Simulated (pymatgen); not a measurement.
# X-ray and neutron powder patterns of CrCoO₄

CrCoO₄, orthorhombic, space group Cmcm (No. 63), a = 5.524 Å, b = 8.308 Å and c = 6.234 Å. Both patterns were computed from this one structure by kinematic theory, for Cu Kα radiation (1.5418 Å) and neutrons of 2.41 Å (nuclear scattering alone). The axis d doesn’t depend on the wavelength, so lines of the same planes stand at the same place.

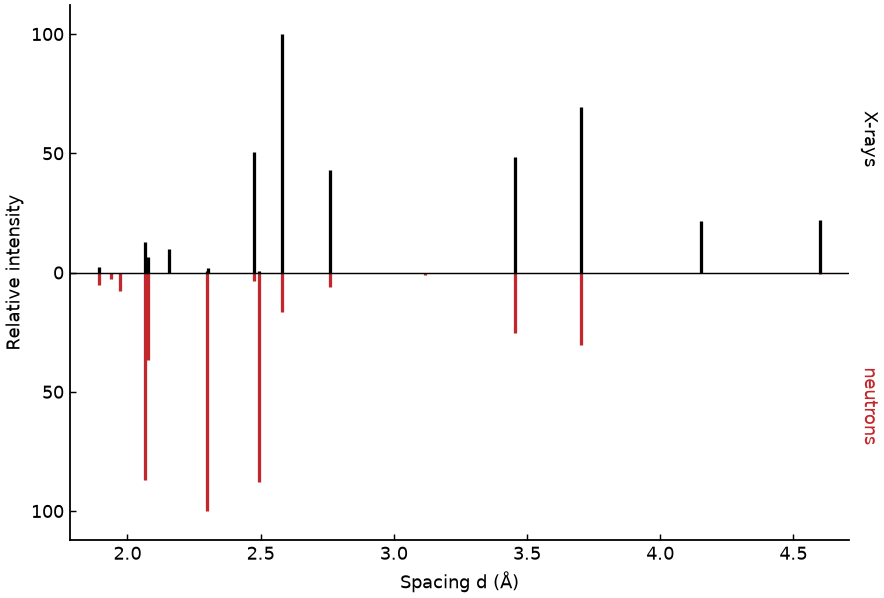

In the range that both cover, (112) (d = 2.580 Å) is the strongest line with X-rays and (220) (d = 2.300 Å) with neutrons. (220) goes from 1 % with X-rays to 100 % with neutrons. (112) goes from 100 % with X-rays to 17 % with neutrons. X-rays scatter from electrons, so Co with 27 of them outweighs O with 8, and the atoms' scattering falls off towards small d. Neutrons scatter from nuclei, without such a fall-off, and with scattering lengths that have nothing to do with the number of electrons: 2.5 fm for Co, 3.6 fm for Cr and 5.8 fm for O. The X-ray pattern was computed with the atoms at rest, the neutron pattern with a B factor of 0.3 Å². Both patterns are scaled to their strongest line in the range shown; lines under about 0.5 % are missing.

Run times and hardware (pymatgen, CrCoO4), all on 1 thread of Arm Neoverse V1, shared host:

| run | wall time |
| --- | --- |
| X-ray powder pattern | 1.5 s |
| neutron powder pattern | 1.5 s |
